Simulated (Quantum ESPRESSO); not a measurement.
# Mo: electrical resistivity against temperature

Mo, cubic, space group Im3̄m (No. 229); a = 3.113 Å. Computed with LDA in Quantum ESPRESSO: phonons by linear response on 4 × 4 × 4 wavevectors and couplings interpolated to a 40 × 40 × 40 mesh.

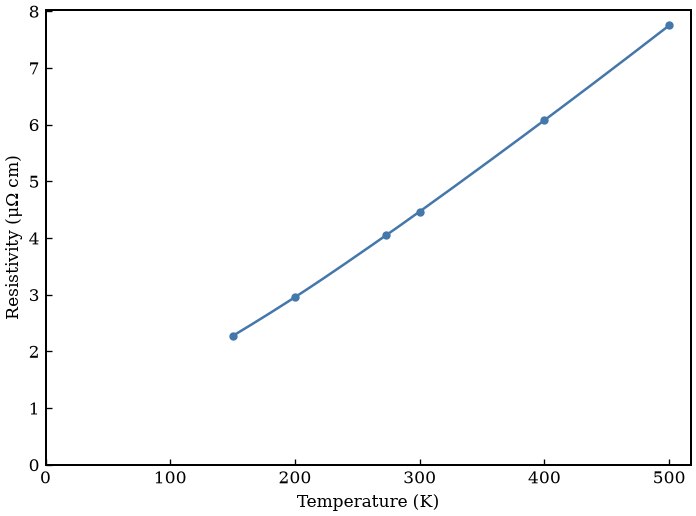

At 300 K scattering by phonons gives 4.47 μΩ cm. The measured resistivity of Mo is 5.52 μΩ cm, so the calculation is 19 % too low. Above room temperature the resistivity rises as T to the power 1.08, almost in proportion to T. Impurities, defects and surfaces, which add to the resistivity of a real sample, are left out.

Measured cost of this study's runs, whether or not they are used above (LDA, Mo, 1 atom, cutoff 1088.5 eV), all on 8 MPI ranks of Arm Neoverse N1, shared host:

| program | run | k-mesh | q-mesh | fine q-mesh | dense mesh | wall time |
| --- | --- | --- | --- | --- | --- | --- |
| Quantum ESPRESSO's pw.x | SCF | 12×12×12 | – | – | – | 4.3 s |
| Quantum ESPRESSO's ph.x | phonons by linear response | 12×12×12 | 4×4×4 | – | – | 17 min |
| Quantum ESPRESSO's epw.x | resistivity from the Boltzmann equation | 8×8×8 | 4×4×4 | 20×20×20 | 40×40×40 | 29 min |

Each time is that of one step. Some steps read the files of earlier runs, which need not all be listed here.

[This study's Quantum ESPRESSO runs used version 7.5.]
